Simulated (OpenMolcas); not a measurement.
## Mn²⁺: multiconfigurational calculation

- system: Mn²⁺, among 4 point charges of −1 e at 2.22 Å, tetrahedron (Td), whose field is part of the energies.
- method: state-averaged SS-CASPT2, IPEA shift 0.25, imaginary shift 0.1 hartree, closed shells 3s 3p correlated, active space 5 electrons in the shell 3d, basis ANO-RCC-VDZP, DKH2 scalar Hamiltonian, spin-orbit coupling by RASSI with atomic mean-field integrals (OpenMolcas)

Input:
```
&GATEWAY
Coord
1

Mn 0.0 0.0 0.0
Basis=ANO-RCC-VDZP
Group=NoSym
NoMove
AngMom=0.0 0.0 0.0
AMFI
XField
4 Angstrom 0
1.281718 1.281718 1.281718 -1.000000
1.281718 -1.281718 -1.281718 -1.000000
-1.281718 1.281718 -1.281718 -1.000000
-1.281718 -1.281718 1.281718 -1.000000
&SEWARD
&RASSCF
FileOrb=start.orb
Symmetry=1
Spin=6
nActEl=5 0 0
Inactive=9
Ras2=5
CIRoot=1 1 1
SDav=1
CIMx=300
Iter=120 100
PrWF=0.3
OrbListing=Nothing
MaxOrb=0
>>> COPY $Project.JobIph JOB001
&RASSCF
FileOrb=start.orb
Symmetry=1
Spin=4
nActEl=5 0 0
Inactive=9
Ras2=5
CIRoot=24 24 1
SDav=24
CIMx=300
Iter=120 100
PrWF=0.3
OrbListing=Nothing
MaxOrb=0
>>> COPY $Project.JobIph JOB002
&RASSCF
FileOrb=start.orb
Symmetry=1
Spin=2
nActEl=5 0 0
Inactive=9
Ras2=5
CIRoot=75 75 1
SDav=75
CIMx=300
Iter=120 100
PrWF=0.3
OrbListing=Nothing
MaxOrb=0
>>> COPY $Project.JobIph JOB003
&RASSI
NrOfJobIphs=3 1 24 75
1
1 2 3 4 5 6 7 8 9 10 11 12 13 14 15 16 17 18 19 20 21 22 23 24
1 2 3 4 5 6 7 8 9 10 11 12 13 14 15 16 17 18 19 20 21 22 23 24 25 26 27
28 29 30 31 32 33 34 35 36 37 38 39 40 41 42 43 44 45 46 47 48 49 50 51
52 53 54 55 56 57 58 59 60 61 62 63 64 65 66 67 68 69 70 71 72 73 74 75
IphNames
JOB001
JOB002
JOB003
EJob
SpinOrbit
DIPRint=1.0
SOCoupling=1000.0
Subsets=2
Property=9
'ANGMOM' 1 'ANGMOM' 2 'ANGMOM' 3 'MLTPL  1' 1 'MLTPL  1' 2 'MLTPL  1' 3
'AMFI' 1 'AMFI' 2 'AMFI' 3
SOProperty=3
'ANGMOM' 1 'ANGMOM' 2 'ANGMOM' 3
>>> COPY JOB001 $Project.JobIph
&CASPT2
Multistate=1 1
Frozen=5
IPEA=0.25
Imaginary=0.1
MaxIter=60
WThr=0.0 0.3 0.05
PrWF=0.5
NoMix
>>> COPY JOB002 $Project.JobIph
&CASPT2
Multistate=24 1 2 3 4 5 6 7 8 9 10 11 12 13 14 15 16 17 18 19 20 21 22
23 24
NoMult
Frozen=5
IPEA=0.25
Imaginary=0.1
MaxIter=60
WThr=0.0 0.3 0.05
PrWF=0.5
NoMix
>>> COPY JOB003 $Project.JobIph
&CASPT2
Multistate=75 1 2 3 4 5 6 7 8 9 10 11 12 13 14 15 16 17 18 19 20 21 22
23 24 25 26 27 28 29 30 31 32 33 34 35 36 37 38 39 40 41 42 43 44 45 46
47 48 49 50 51 52 53 54 55 56 57 58 59 60 61 62 63 64 65 66 67 68 69 70
71 72 73 74 75
NoMult
Frozen=5
IPEA=0.25
Imaginary=0.1
MaxIter=60
WThr=0.0 0.3 0.05
PrWF=0.5
NoMix
```

The file start.orb holds starting orbitals from an earlier step. A driver script formed the levels outside the program, from RASSI's spin-orbit matrix and the CASPT2 energies (for multi-state variants, the effective Hamiltonian), averaged over the components of each term or state. The log and the time are those of the CASPT2 step.

Command:
```bash
OMP_NUM_THREADS=1 MOLCAS_MEM=1689 MOLCAS_PROJECT=a pymolcas a.inp > a.log  # once for each step of the input, in one work folder
```

The program's output (extracts):
```
--- CASPT2 ---
Orbital specifications:
      -----------------------

      Symmetry species                           1
                                                 a
      Frozen orbitals                            5
      Inactive orbitals                          4
      Active orbitals                            5
      Secondary orbitals                        20
      Deleted orbitals                           0
      Number of basis functions                 34
Type of calculation                        SS-CASPT2
      Fock operator                              state-specific
      IPEA shift                                 0.25
      Real shift                                 0.00
      Imaginary shift                            0.10
      The input orbitals will be transformed to quasi-canonical
Reference energy:       -1158.5096045410
      E2 (Non-variational):      -0.3057415911
      Shift correction:          -0.0001290064
      E2 (Variational):          -0.3058705975
      Total energy:           -1158.8154751385
      Residual norm:              0.0000002048
      Reference weight:           0.94802
      Contributions to the CASPT2 correlation energy
      Active & Virtual Only:         -0.0667246258
      One Inactive Excited:          -0.1510163614
      Two Inactive Excited:          -0.0880006039
::    CASPT2 Root  1     Total energy:  -1158.81547514
--- CASPT2 ---
Orbital specifications:
      -----------------------

      Symmetry species                           1
                                                 a
      Frozen orbitals                            5
      Inactive orbitals                          4
      Active orbitals                            5
      Secondary orbitals                        20
      Deleted orbitals                           0
      Number of basis functions                 34
Type of calculation                        SS-CASPT2
      Fock operator                              state-specific
      IPEA shift                                 0.25
      Real shift                                 0.00
      Imaginary shift                            0.10
      The input orbitals will be transformed to quasi-canonical
Reference energy:       -1158.3651542981
      E2 (Non-variational):      -0.3194263367
      Shift correction:          -0.0001522847
      E2 (Variational):          -0.3195786214
      Total energy:           -1158.6847329195
      Residual norm:              0.0000001155
      Reference weight:           0.94412
      Contributions to the CASPT2 correlation energy
      Active & Virtual Only:         -0.0722311328
      One Inactive Excited:          -0.1595450554
      Two Inactive Excited:          -0.0876501486
Reference energy:       -1158.3651542981
      E2 (Non-variational):      -0.3194311146
      Shift correction:          -0.0001535374
      E2 (Variational):          -0.3195846520
      Total energy:           -1158.6847389501
      Residual norm:              0.0000001400
      Reference weight:           0.94408
      Contributions to the CASPT2 correlation energy
      Active & Virtual Only:         -0.0722309469
      One Inactive Excited:          -0.1595618486
      Two Inactive Excited:          -0.0876383191
::    CASPT2 Root  1     Total energy:  -1158.68473292
::    CASPT2 Root  2     Total energy:  -1158.68473895
::    CASPT2 Root  3     Total energy:  -1158.68473692
::    CASPT2 Root  4     Total energy:  -1158.68349001
::    CASPT2 Root  5     Total energy:  -1158.68428246
::    CASPT2 Root  6     Total energy:  -1158.68418122
::    CASPT2 Root  7     Total energy:  -1158.68415974
::    CASPT2 Root  8     Total energy:  -1158.68415801
::    CASPT2 Root  9     Total energy:  -1158.68414817
::    CASPT2 Root 10     Total energy:  -1158.67217408
::    CASPT2 Root 11     Total energy:  -1158.67237991
::    CASPT2 Root 12     Total energy:  -1158.67242011
::    CASPT2 Root 13     Total energy:  -1158.65811816
::    CASPT2 Root 14     Total energy:  -1158.65826116
::    CASPT2 Root 15     Total energy:  -1158.65800457
::    CASPT2 Root 16     Total energy:  -1158.65800725
::    CASPT2 Root 17     Total energy:  -1158.65806469
::    CASPT2 Root 18     Total energy:  -1158.60254055
::    CASPT2 Root 19     Total energy:  -1158.60139298
::    CASPT2 Root 20     Total energy:  -1158.60102554
::    CASPT2 Root 21     Total energy:  -1158.60110924
::    CASPT2 Root 22     Total energy:  -1158.60142482
::    CASPT2 Root 23     Total energy:  -1158.60119672
::    CASPT2 Root 24     Total energy:  -1158.60091486
--- CASPT2 ---
Orbital specifications:
      -----------------------

      Symmetry species                           1
                                                 a
      Frozen orbitals                            5
      Inactive orbitals                          4
      Active orbitals                            5
      Secondary orbitals                        20
      Deleted orbitals                           0
      Number of basis functions                 34
Type of calculation                        SS-CASPT2
      Fock operator                              state-specific
      IPEA shift                                 0.25
      Real shift                                 0.00
      Imaginary shift                            0.10
      The input orbitals will be transformed to quasi-canonical
Reference energy:       -1158.3040272057
      E2 (Non-variational):      -0.3198295740
      Shift correction:          -0.0001512233
      E2 (Variational):          -0.3199807973
      Total energy:           -1158.6240080030
      Residual norm:              0.0000005447
      Reference weight:           0.94398
      Contributions to the CASPT2 correlation energy
      Active & Virtual Only:         -0.0703010473
      One Inactive Excited:          -0.1678918893
      Two Inactive Excited:          -0.0816366374
Reference energy:       -1158.3040272057
      E2 (Non-variational):      -0.3197885278
      Shift correction:          -0.0001512227
      E2 (Variational):          -0.3199397505
      Total energy:           -1158.6239669562
      Residual norm:              0.0000005470
      Reference weight:           0.94400
      Contributions to the CASPT2 correlation energy
      Active & Virtual Only:         -0.0702908050
      One Inactive Excited:          -0.1678750147
      Two Inactive Excited:          -0.0816227080
::    CASPT2 Root  1     Total energy:  -1158.62400800
::    CASPT2 Root  2     Total energy:  -1158.62396696
::    CASPT2 Root  3     Total energy:  -1158.62407267
::    CASPT2 Root  4     Total energy:  -1158.62401289
::    CASPT2 Root  5     Total energy:  -1158.62402458
::    CASPT2 Root  6     Total energy:  -1158.62398974
::    CASPT2 Root  7     Total energy:  -1158.62340900
::    CASPT2 Root  8     Total energy:  -1158.62336740
::    CASPT2 Root  9     Total energy:  -1158.62459533
::    CASPT2 Root 10     Total energy:  -1158.62395028
::    CASPT2 Root 11     Total energy:  -1158.62373976
::    CASPT2 Root 12     Total energy:  -1158.62319374
::    CASPT2 Root 13     Total energy:  -1158.62330661
::    CASPT2 Root 14     Total energy:  -1158.61247516
::    CASPT2 Root 15     Total energy:  -1158.61264826
::    CASPT2 Root 16     Total energy:  -1158.61235093
::    CASPT2 Root 17     Total energy:  -1158.61332606
::    CASPT2 Root 18     Total energy:  -1158.61330847
::    CASPT2 Root 19     Total energy:  -1158.60781126
::    CASPT2 Root 20     Total energy:  -1158.60782181
::    CASPT2 Root 21     Total energy:  -1158.60782728
::    CASPT2 Root 22     Total energy:  -1158.60810900
::    CASPT2 Root 23     Total energy:  -1158.60446399
::    CASPT2 Root 24     Total energy:  -1158.60461010
::    CASPT2 Root 25     Total energy:  -1158.60442120
::    CASPT2 Root 26     Total energy:  -1158.58692152
::    CASPT2 Root 27     Total energy:  -1158.58709631
::    CASPT2 Root 28     Total energy:  -1158.58708402
::    CASPT2 Root 29     Total energy:  -1158.58697465
::    CASPT2 Root 30     Total energy:  -1158.58717640
```

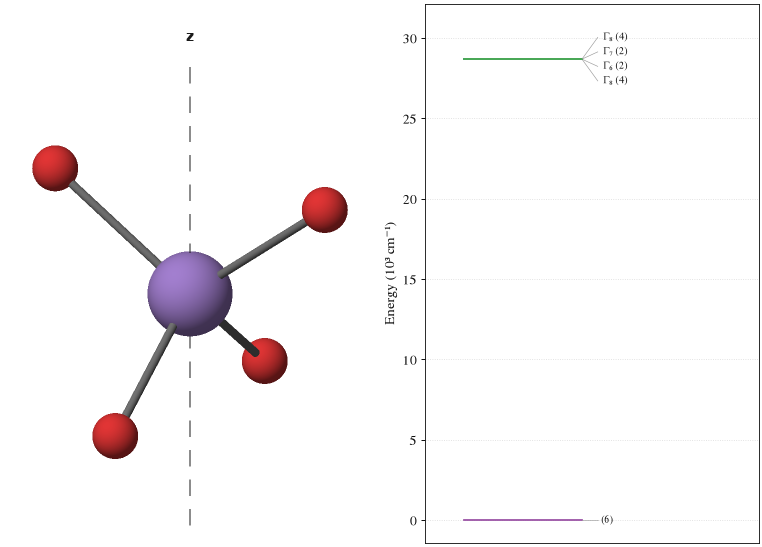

Mn²⁺ (3d⁵) among 4 point charges of −1 e at 2.22 Å, arranged as: tetrahedron (Td), with its levels. Labels give the representation in O, Td, D4 or D3 as the site allows (double group for half-integer spin) where it could be assigned and, in brackets, the degeneracy; spin-free states, where drawn, share the zero of the spin-orbit levels. The ground level is 6-fold degenerate, 100 % from states of spin multiplicity 6. The next level lies at 28,700 cm⁻¹ (Γ₈).

Key numbers:

- outcome: converged
- energy of the lowest spin-free term: −1158.81548 hartree
- energy of the lowest spin-orbit level: −1158.81556 hartree
- CASPT2 correlation energy: −0.3059 hartree
- largest spread among components of a term: 187.8 cm⁻¹
- lowest reference weight: 0.934
- hardware: 1 thread of Intel Xeon @ 2.50GHz (Skylake/Cascade Lake), 64 GiB of memory available, shared host
- wall time: 12 s
- peak memory: 0.35 GiB

Notes:

The components of ²T2, which symmetry makes degenerate, are split by 188 cm⁻¹ in CASPT2, and those of 10 more by over 50 cm⁻¹. This is an artefact; the levels of such states rest on averages and are uncertain by about as much. To bear in mind: point charges lack covalency, field too small at true ligand charges.
